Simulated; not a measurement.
# Dielectric function and optical constants of TiS2

Aim: the dielectric function of TiS2, and the optical constants that follow from it. The cell comes from an older database entry, whose edges can differ from later determinations, mostly by under a per cent.

Main program and level: unnamed code; DFT, PBE, plane-wave PAW, default files, scalar-relativistic, independent-particle optical response without local fields.

The database entry behind the starting cell is an old determination (1949), so it need not match the best structure at ambient conditions.

**1. The structure**

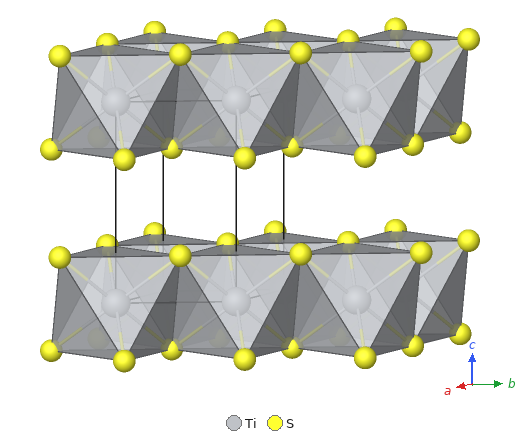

Start, viewed slightly off an axis; titanium light grey, sulfur yellow. 1×2×1 cells are drawn. Some periodic images of atoms are drawn too.

**2. Ground state and bands**

First the ground state: is it a metal or has it a gap?

This step: DFT, PBE, plane-wave PAW, default files, scalar-relativistic, ground state.

input.yaml reads:

```yaml
crystal:
  lattice:
    - [3.412, 0.0, 0.0]
    - [-1.706, 2.9548786777, 0.0]
    - [0.0, 0.0, 5.695]
  atoms:
    - { symbol: Ti, position: [0.0, 0.0, 0.0] }
    - { symbol: S, position: [0.6666666667, 0.3333333333, 0.75] }
    - { symbol: S, position: [0.3333333333, 0.6666666667, 0.25] }
kpoints:
  mp_grid: { grid: [8, 8, 4] }
  band_path:
    path:
      - [[0.0, 0.0, 0.0], [0.5, 0.0, 0.0], [0.33333333, 0.33333333, 0.0], [0.0, 0.0, 0.0], [0.0, 0.0, 0.5], [0.5, 0.0, 0.5], [0.33333333, 0.33333333, 0.5], [0.0, 0.0, 0.5]]
      - [[0.5, 0.0, 0.5], [0.5, 0.0, 0.0]]
      - [[0.33333333, 0.33333333, 0.0], [0.33333333, 0.33333333, 0.5]]
    npoints: 5
scf:
  occupations: { method: fermi_dirac, width: 0.05 }
  n_extra_bands: 7
hamiltonian:
  xc: pbe
  pseudopotentials: { kind: paw }
output:
  forces: true
  stress: true
  populations: true
  write_bands: true
```

The run is started by

```bash
$ dft run input.yaml --threads 4 --pin off --max-ram 8192MiB --backend cpu --events-out ev --progress --plain --runs-dir out
```

Numbers of over 12 decimals in the logs are rounded to 6 here.

What it wrote:

```text
scf.n_extra_bands = 7 over 12 filled bands (N_el = 24.0): the run solves 19 bands
Engine: dft, x86_64-unknown-linux-gnu
Pseudopotentials: kind: paw
Pseudopotential: Ti, paw, valence charge 12, recommended cutoff 420 eV (normal), Ti.paw
Pseudopotential: S, paw, valence charge 6, recommended cutoff 420 eV (normal), S.paw
Functional definition: PBE
  parameter kappa = 0.804
  parameter beta = 0.066725
  exchange = pbe_x(kappa = kappa, mu = beta*pi^2/3)
  correlation = pbe_c(beta = beta)
Crystal: 3 atoms, lattice volume = 57.417 Å³
Basis set: ecut = 420 eV, 1123 PW (Γ), exchange–correlation on 48×48×80 points (8 copies of the dense FFT grid, shifted against one another)
Bands: 19, of which v1, the nominal top of the filled ones, is band 12 counted from 1 (11 counted from 0)
Symmetry: 12 space group operations
Space group: P-3m1 (ITA 164), of the structure as read, at distance tolerance 3.9e-5 Å
k-points: 35 of 256
Non-local potential: Ti, projectors of the file, l = 0: 3, l = 1: 2, l = 2: 3, l = 3: 1
Non-local potential: S, projectors of the file, l = 0: 2, l = 1: 2, l = 2: 2
PAW form: soft (Blöchl's): semilocal exchange-correlation on the pseudo side does not see the compensation charge
PAW one-centre angular grid: Ti, 590 points (default); XC on 64 Gauss nodes
PAW one-centre angular grid: S, 110 points (default); XC on 64 Gauss nodes
Initial density: superposition of atomic densities (neutral atoms: chi_scale 0, normalization atom), corrected by the library's trained network
Initial wavefunctions: pseudopotential atomic-orbital guess
Functional: x = pbe(κ = 0.804, μ = 0.219515), c = pbe(β = 0.066725)
SCF iter   1: F=—  HF=-4307.663327 eV  |F-HF|=—  |Δ(HF+E_count)|=         —  Δρ=3.61e-3  dr2=1.34e-2  ethr=1.77e-3  ⟨swp⟩=5.2  Hψ=3523  notcnv=0
preconditioner: auto → Kerker (q_TF=auto, 2.359 Å⁻¹)  [metal: Δε(μ)=0.077 eV  Ē_g=8.929 eV  σ=0.050 eV  W_gap=0.37  n_scr=10 (ndim 8)  ℏωp=19.6 eV  f_vac=0.009  D(μ)=0.59/eV (n_scr^D=2)]
SCF iter   2: F=—  HF=-4307.662089 eV  |F-HF|=—  |Δ(HF+E_count)|=   1.24e-3  Δρ=1.97e-3  dr2=4.20e-3  ethr=5.59e-5  ⟨swp⟩=1.0  Hψ=945  notcnv=0  defer=5
SCF iter   3: F=—  HF=-4307.661905 eV  |F-HF|=—  |Δ(HF+E_count)|=   1.84e-4  Δρ=2.18e-4  dr2=1.00e-4  ethr=1.75e-5  ⟨swp⟩=1.0  Hψ=612  notcnv=0  defer=5
SCF iter   4: F=—  HF=-4307.661927 eV  |F-HF|=—  |Δ(HF+E_count)|=   2.16e-5  Δρ=6.37e-5  dr2=4.82e-6  ethr=4.17e-7  ⟨swp⟩=2.3  Hψ=820  notcnv=0  defer=5
SCF iter   5: F=—  HF=-4307.661927 eV  |F-HF|=—  |Δ(HF+E_count)|=   5.45e-7  Δρ=2.35e-5  dr2=8.53e-7  ethr=2.01e-8  ⟨swp⟩=2.5  Hψ=851  notcnv=0  defer=5
SCF iter   6: F=-4307.661928 eV  HF=-4307.661928 eV  |F-HF|=1.77e-8  |Δ(HF+E_count)|=   1.96e-7  Δρ=7.60e-6  dr2=4.93e-8  ethr=4.17e-10  ⟨swp⟩=6.6  Hψ=2984  notcnv=0
SCF 1 converged in 6 iterations: F = -4307.661928 eV  dr2 = 4.93e-8
  greatest PAW one-centre occupation: 0.999 electrons in one spin orbital (limit 2), on the Ti atom at site 0 (counted from 0), in its partial waves of l = 0
NSCF: frozen V_eff on 48 k-points
SCF converged after 6 iterations
Free energy (F): -4307.661928 eV
Harris-Foulkes:  -4307.661928 eV  (|F-HF|=1.77e-8)
Internal energy: -4307.655968 eV  (E = F + TS)
E sigma→0 (E₀):  -4307.658948 eV
Entropy (-TS):   -0.005960 eV (-1.987 meV/atom)
Fermi energy:    7.810357 eV
--- Per-component energies (eV) ---
  E_band       = -214.788735
  E_kinetic    = 485.015243
  E_local      = -1567.962265  (includes V_loc(G=0)·N_el)
  E_nonlocal   = 62.735111
  E_hartree    = 640.810677
  E_xc         = -292.376934
  E_vxc        = -297.716788  (∫ρ·V_xc dr)
  E_paw        = -2246.776466  (= ΣΔE_a)
  E_vpaw       = -178.484207  (= ΣTr[D̂ρ^β])
  E_aug_tail   = 0.000133  (compensation charges beyond the density's cutoff)
  E_ewald      = -1389.101467
  E_smearing   = -0.005960  (= −TS)
  E_closure    = -0.000000  (closes the sum)
  Σ components = -4307.661928   (vs F -4307.661928, Δ=0.00e0)
--- Forces (eV/Å), atoms counted from 1 ---
  atom   1  Ti    -0.00000000     0.00000000     0.00000000
  atom   2  S      0.00000000    -0.00000000     0.13252869
  atom   3  S     -0.00000000     0.00000000    -0.13252869
  max |Σ_I F_I| component: 3.94e-31 eV/Å
--- Stress (GPa, compression-positive) ---
        0.066829       0.000000       0.000000
        0.000000       0.066829      -0.000000
        0.000000      -0.000000       1.077573
  P = ⅓ Tr σ = 0.4037 GPa (4.037 kbar)
--- Band table (eV; the first three rows and the last of 35) ---
  k-point 0: bands = [... 8 lower, 5.0298, 7.7741, 7.8693, 7.8693, 8.2927, 8.2927, 8.7082, 11.2385, ... 3 higher]
  k-point 1: bands = [... 8 lower, 5.0518, 6.6216, 7.7789, 7.7789, 8.2845, 8.2845, 9.1312, 11.3871, ... 3 higher]
  k-point 2: bands = [... 8 lower, 5.0745, 5.3624, 7.6933, 7.6933, 8.2749, 8.2749, 9.2954, 11.5369, ... 3 higher]
  k-point 34: bands = [... 8 lower, 4.3591, 4.7961, 5.5312, 5.8084, 8.7707, 9.3424, 9.3522, 11.1020, ... 3 higher]
--- Löwdin populations: 3 sites ---
  site symbol       q [e]
     0     Ti     11.2189
     1      S      6.3141
     2      S      6.3141
  spilling = 0.006369 (of n_electrons = 24.000000)
```

Elapsed: 2.4 s, on 4 threads of Intel Xeon at 2.50GHz (Skylake/Cascade Lake), shared host; peak memory 0.39 GiB; 6.8 s of CPU time.

Numbers from this step:

- free energy: -4307.6619 eV
- Fermi energy: 7.810 eV
- electrons: 24
- symmetry operations: 12
- pressure: 0.4037 GPa
- volume: 57.42 Å³
- gap on the path: 0 eV

There are states at the Fermi level within the smearing, so the occupations stay smeared and the carriers get a Drude term. The cell is left with a pressure of 0.4 GPa and forces up to 0.13 eV/Å, as it stands unrelaxed at this level.

The electronic bands at the labelled points (eV, zero at the Fermi level; # counts the bands kept):

| point | #5 | #6 | #7 | #8 | #9 | #10 | #11 | #12 |
| --- | --- | --- | --- | --- | --- | --- | --- | --- |
| Γ | -2.78 | -0.04 | 0.06 | 0.06 | 0.48 | 0.48 | 0.90 | 3.43 |
| M | -2.91 | -2.65 | -2.64 | -1.59 | 0.21 | 1.51 | 1.91 | 3.66 |
| K | -4.10 | -2.64 | -2.64 | -2.35 | 1.14 | 1.77 | 1.77 | 2.94 |
| Γ | -2.78 | -0.04 | 0.06 | 0.06 | 0.48 | 0.48 | 0.90 | 3.43 |
| A | -2.74 | -2.45 | -0.12 | -0.12 | 0.46 | 0.46 | 1.49 | 3.73 |
| L | -2.82 | -2.81 | -1.26 | -1.26 | -0.06 | 1.50 | 1.88 | 3.33 |
| H | -3.83 | -3.03 | -2.21 | -2.21 | 1.16 | 1.46 | 1.46 | 3.62 |
| A | -2.74 | -2.45 | -0.12 | -0.12 | 0.46 | 0.46 | 1.49 | 3.73 |
| jump to L | -2.82 | -2.81 | -1.26 | -1.26 | -0.06 | 1.50 | 1.88 | 3.33 |
| M | -2.91 | -2.65 | -2.64 | -1.59 | 0.21 | 1.51 | 1.91 | 3.66 |
| jump to K | -4.10 | -2.64 | -2.64 | -2.35 | 1.14 | 1.77 | 1.77 | 2.94 |
| H | -3.83 | -3.03 | -2.21 | -2.21 | 1.16 | 1.46 | 1.46 | 3.62 |

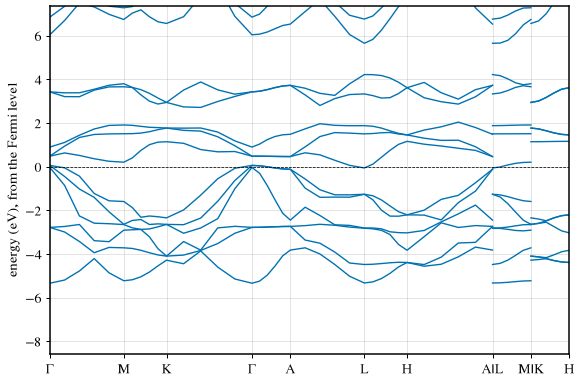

Electronic bands along the path.

**3. Spectrum**

With the density converged, the vertical transitions are summed over the zone.

This step: DFT, PBE, plane-wave PAW, default files, scalar-relativistic, independent-particle optical response without local fields.

input.yaml, the sections that differ from step 2:

```yaml
kpoints:
  mp_grid: { grid: [11, 11, 6] }
scf:
  occupations: { method: fermi_dirac, width: 0.05 }
output:
  optics:
    e_range: [0, 14]
    de: 0.05
    sigma: 0.1
    drude_damping: 0.05
    nscf_kmesh: { grid: [12, 12, 5] }
    bands: { spectra_wanted_up_to: 14 }
# crystal, hamiltonian: as in step 2
```

What it wrote:

```text
[...]
Crystal: 3 atoms, lattice volume = 57.417 Å³
Basis set: ecut = 420 eV, 1123 PW (Γ)
Bands: 16, of which v1, the nominal top of the filled ones, is band 12 counted from 1 (11 counted from 0)
[... 1 set-up line as in the run before ...]
[...]
k-points: 84 of 726
[...]
SCF iter   1: F=—  HF=-4307.668125 eV  |F-HF|=—  |Δ(HF+E_count)|=         —  Δρ=3.53e-3  dr2=1.25e-2  ethr=1.77e-3  ⟨swp⟩=5.1  Hψ=7315  notcnv=0
[...]
SCF iter  10: F=-4307.666760 eV  HF=-4307.666760 eV  |F-HF|=1.82e-12  |Δ(HF+E_count)|=  1.64e-11  Δρ=4.59e-8  dr2=1.67e-12  ethr=1.00e-12  ⟨swp⟩=2.0  Hψ=2691  notcnv=0
SCF 1 converged in 10 iterations: F = -4307.666760 eV  dr2 = 1.67e-12
[...]
NSCF: frozen V_eff on 81 k-points
output.optics: what the bands over the 36 summed would add to eps1, eps2 and the energy-loss function is held between a lower and an upper bound (6 Lanczos steps). eps1, eps2 and their loss function (loss_summed_bands) are given on every row as the summed bands alone make them. Along an axis, on a row where the two bounds hold the loss function to about 1 % of the greater of itself and 0.5 % of |1/eps|, its cell (loss_completed) is given, with the completed eps1 and eps2 that it is formed of (a cell that is left empty reads nan in the table and null in the record). The two bounds hold it so along every axis on all 280 rows up to 14.000 eV. [rest of the remark cut]
SCF converged after 10 iterations
Free energy (F): -4307.666760 eV
[...]
Internal energy: -4307.662750 eV  (E = F + TS)
E sigma→0 (E₀):  -4307.664755 eV
Entropy (-TS):   -0.004010 eV (-1.337 meV/atom)
Fermi energy:    7.796615 eV
[...]
--- Band table (eV; the first three rows and the last of 84) ---
  k-point 0: bands = [... 8 lower, 5.0298, 7.7737, 7.8695, 7.8695, 8.2926, 8.2926, 8.7087, 11.2384]
  k-point 1: bands = [... 8 lower, 5.0407, 7.1466, 7.8236, 7.8236, 8.2888, 8.2888, 8.9883, 11.3127]
  k-point 2: bands = [... 8 lower, 5.0631, 6.0762, 7.7358, 7.7358, 8.2798, 8.2798, 9.2265, 11.4617]
  k-point 83: bands = [... 8 lower, 4.2092, 4.7877, 5.5472, 5.7296, 8.8554, 9.2974, 9.3320, 11.1842]
```

It took 2.4 min on 4 threads; peak memory 1 GiB; 9.2 min of CPU time.

Read-outs, printed or worked out from the files:

* main peak of the optical conductivity above 1 eV, first axis: 9.962 eV
* centre of weight of the strongest loss peak in the window: 7.196 eV
* Drude plasma energy, first axis: 1.200 eV
* bands summed: 36
* spectra valid up to: 21.29 eV
* program's estimate of the k-sum error in Im epsilon: 0.05 %
* electrons in the f-sum: 17.31

The Im ε has structure finer than the step of the table below, so its rows give means over 1 eV, whole bins alone (the curve runs from 0.3 to 14 eV). Peaks (eV: height): E ∥ x or y 1.6: 30.3, 4.3: 12.2, 9.9: 5.67; E ∥ z 1.3: 12.6, 4.1: 13.0, 9.1: 6.88, 11.1: 5.04.

Im ε against photon energy; means over each step:

| photon energy (eV) | E ∥ x or y | E ∥ z |
| --- | --- | --- |
| 1 | 16.7 | 7.76 |
| 2 | 18.4 | 6.40 |
| 3 | 7.85 | 4.34 |
| 4 | 11.5 | 11.3 |
| 5 | 8.51 | 9.38 |
| 6 | 4.55 | 5.37 |
| 7 | 1.67 | 3.27 |
| 8 | 1.92 | 3.31 |
| 9 | 4.05 | 5.52 |
| 10 | 5.10 | 4.71 |
| 11 | 3.98 | 4.24 |
| 12 | 3.47 | 3.63 |
| 13 | 2.53 | 2.56 |

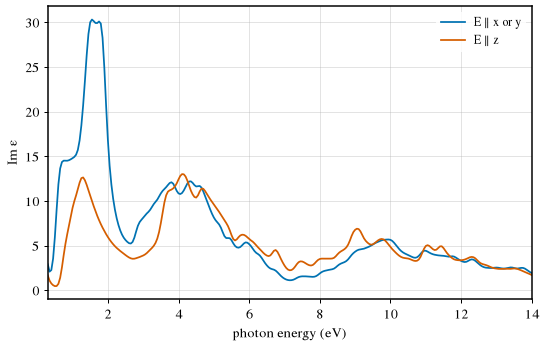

Im ε, plotted against photon energy.

The Re ε by photon energy:

| photon energy (eV) | E ∥ x or y | E ∥ z |
| --- | --- | --- |
| 1 | 22.1 | 16.4 |
| 2 | -8.04 | 5.45 |
| 3 | 6.31 | 8.99 |
| 4 | 2.48 | 7.54 |
| 5 | -3.09 | -0.0636 |
| 6 | -2.17 | -0.589 |
| 7 | -0.825 | -0.379 |
| 8 | 2.11 | 2.26 |
| 9 | 2.79 | 2.17 |
| 10 | 0.0584 | -1.07 |
| 11 | -0.335 | 0.446 |
| 12 | -1.26 | -1.19 |
| 13 | -1.19 | -1.63 |
| 14 | -1.78 | -1.93 |

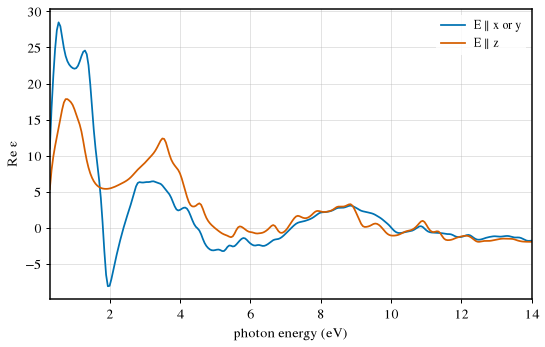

Re ε against photon energy.

Refractive index n and extinction k against photon energy:

| photon energy (eV) | n, E ∥ x or y | k, E ∥ x or y | n, E ∥ z | k, E ∥ z |
| --- | --- | --- | --- | --- |
| 2 | 2.31 | 3.66 | 2.60 | 1.14 |
| 4 | 2.61 | 2.08 | 3.32 | 1.87 |
| 6 | 1.31 | 1.97 | 1.61 | 1.78 |
| 8 | 1.57 | 0.597 | 1.79 | 0.975 |
| 10 | 1.69 | 1.67 | 1.39 | 1.73 |
| 12 | 1.06 | 1.54 | 1.09 | 1.54 |
| 14 | 0.647 | 1.48 | 0.564 | 1.50 |

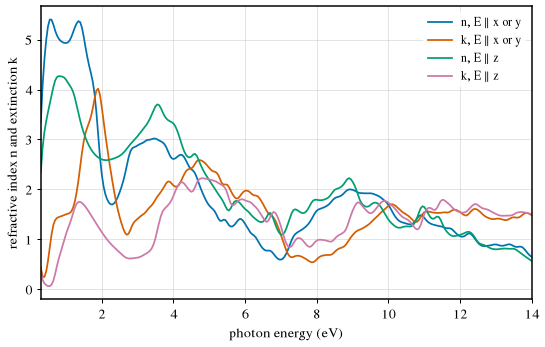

Refractive index n and extinction k, plotted against photon energy.

The reflectivity at normal incidence has structure finer than the step of the table below, so its rows give means over 0.5 eV, whole bins alone (the curve runs from 0.3 to 14 eV). Peaks (eV: height): E ∥ x or y 1.95: 62.8, 4.85: 49.2, 6.45: 47.9, 10.15: 34.2; E ∥ z 1.25: 41.1, 4.80: 41.8, 6.85: 31.9, 9.95: 36.2, 11.60: 39.9.

Reflectivity at normal incidence against photon energy; means over each step:

| photon energy (eV) | E ∥ x or y (%) | E ∥ z (%) |
| --- | --- | --- |
| 1.0 | 47.8 | 40.3 |
| 1.5 | 54.8 | 36.9 |
| 2.0 | 58.5 | 27.5 |
| 2.5 | 31.1 | 24.2 |
| 3.0 | 32.0 | 27.7 |
| 3.5 | 37.6 | 35.3 |
| 4.0 | 40.5 | 40.1 |
| 4.5 | 45.4 | 39.8 |
| 5.0 | 48.7 | 41.6 |
| 5.5 | 44.6 | 37.6 |
| 6.0 | 42.5 | 35.1 |
| 6.5 | 45.7 | 29.6 |
| 7.0 | 32.1 | 24.3 |
| 7.5 | 8.96 | 16.3 |
| 8.0 | 9.61 | 17.2 |
| 8.5 | 14.3 | 20.1 |
| 9.0 | 20.8 | 29.7 |
| 9.5 | 25.6 | 30.8 |
| 10.0 | 32.2 | 35.2 |
| 10.5 | 30.5 | 28.6 |
| 11.0 | 29.9 | 28.1 |
| 11.5 | 32.7 | 36.9 |
| 12.0 | 35.0 | 36.0 |
| 12.5 | 38.6 | 41.3 |
| 13.0 | 36.2 | 41.8 |
| 13.5 | 37.2 | 42.5 |

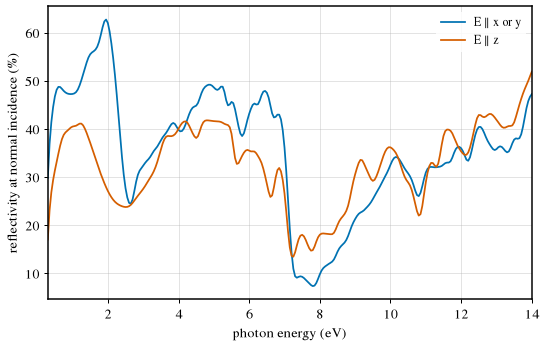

Reflectivity at normal incidence, plotted against photon energy.

The loss function −Im 1/ε at q → 0 has structure finer than the step of the table below, so its rows give means over 1 eV, whole bins alone (the curve runs from 0.3 to 14 eV). Peaks (eV: height): E ∥ x or y 7.2: 0.895, 13.2: 0.337; E ∥ z 1.9: 0.0914, 7.1: 0.429, 10.7: 0.306, 13.2: 0.300.

The loss function −Im 1/ε at q → 0 by energy loss; means over each step:

| energy loss (eV) | E ∥ x or y | E ∥ z |
| --- | --- | --- |
| 1 | 0.0190 | 0.0278 |
| 2 | 0.0728 | 0.0821 |
| 3 | 0.0884 | 0.0435 |
| 4 | 0.0803 | 0.0623 |
| 5 | 0.110 | 0.107 |
| 6 | 0.178 | 0.187 |
| 7 | 0.504 | 0.293 |
| 8 | 0.288 | 0.217 |
| 9 | 0.171 | 0.157 |
| 10 | 0.193 | 0.213 |
| 11 | 0.248 | 0.238 |
| 12 | 0.259 | 0.238 |
| 13 | 0.316 | 0.276 |

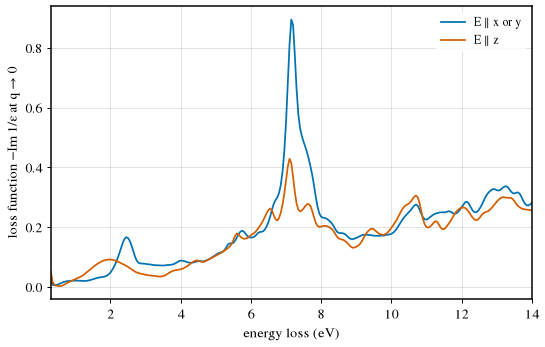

Loss function −Im 1/ε at q → 0 against energy loss.

Optical constants at common wavelengths, from n + ik = √ε:

| wavelength (nm) | n xy | k xy | R (%) xy | 1/α xy | n z | k z | R (%) z | 1/α z |
| --- | --- | --- | --- | --- | --- | --- | --- | --- |
| 1064 | 5.08 | 1.578 | 48.5 | 54 nm | 4.01 | 1.437 | 41.0 | 59 nm |
| 633 | 2.60 | 3.853 | 62.6 | 13 nm | 2.61 | 1.190 | 27.8 | 42 nm |
| 532 | 1.71 | 2.024 | 40.2 | 21 nm | 2.62 | 0.851 | 24.2 | 50 nm |
| 450 | 2.65 | 1.121 | 27.3 | 32 nm | 2.87 | 0.616 | 25.2 | 58 nm |
| 365 | 3.01 | 1.685 | 36.3 | 17 nm | 3.50 | 0.822 | 33.1 | 35 nm |
| 248 | 1.68 | 2.429 | 48.7 | 8.1 nm | 2.18 | 2.198 | 41.6 | 9.0 nm |
| 193 | 0.89 | 1.798 | 47.8 | 8.5 nm | 1.35 | 1.519 | 31.1 | 10 nm |

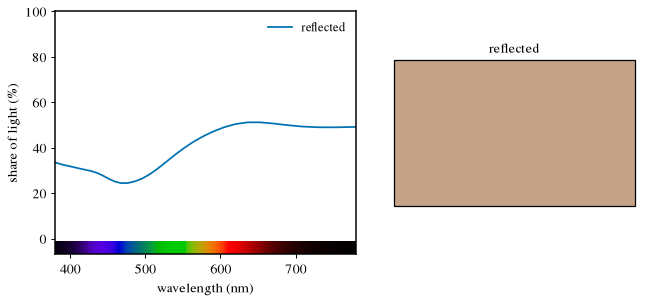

Light reflected across the visible range, with the colour that it makes of daylight (sRGB).

A polished face would reflect 40 % of daylight and look orange (CIE x = 0.370, y = 0.363 under D65).

**4. Outcome**

```json
{"gap on the path": "0 eV", "main peak of the optical conductivity above 1 eV, first axis": "9.96 eV", "Drude plasma energy, first axis": "1.20 eV", "centre of weight of the strongest loss peak in the window, first axis": "7.20 eV"}
```

In words: At this level (PBE, independent particles) TiS2 is a semimetal or has a tiny gap, with few carriers whose number hangs on mesh and smearing, and a Drude plasma energy of 1.2 eV along x, 1.2 eV along y and 0.9 eV along z; it reflects 47 % at 550 nm for E ∥ x. Along x the bare Drude plasma energy is 1.2 eV; Re ε first rises through zero at 0.24 eV, far lower, because interband transitions screen the carriers. Im ε is 6.3 there, so the loss peak at that energy is weak. The strongest loss structure up to 14 eV has its centre of weight at 7.2 eV; a free-electron gas of the 17.3 electrons in the f-sum would put its plasmon at 20.4 eV. A polished face would reflect 40 % of daylight and look orange (CIE x = 0.370, y = 0.363 under D65). In the base run ε includes the program's bounded estimate of what the bands above those summed add. The carriers' damping of 0.05 eV is typed, not computed; at 0.8 eV the carriers give 1 % of Im ε along the first axis; the rest comes from the sum over bands, which at low energy also holds close bands and the noise of the mesh. The run has no spin polarisation; magnetic order or correlation, untested here, could change the spectrum. Bands touch or overlap by little at this level, so the carriers are few and their weight hangs on smearing, mesh and functional. The Fermi-Dirac width of 0.05 eV acts as an electron temperature of 580 K in the carriers' term.

[Logs are printed without paths, hosts, clocks, repeated set-up lines and the standing remarks that a program may print on its own settings, such as how far it seeks lower states.]

[Hosts, paths, dates, database ids (printed as entryN), source tags and the programs' standing remarks are cut or masked in the printed files.]
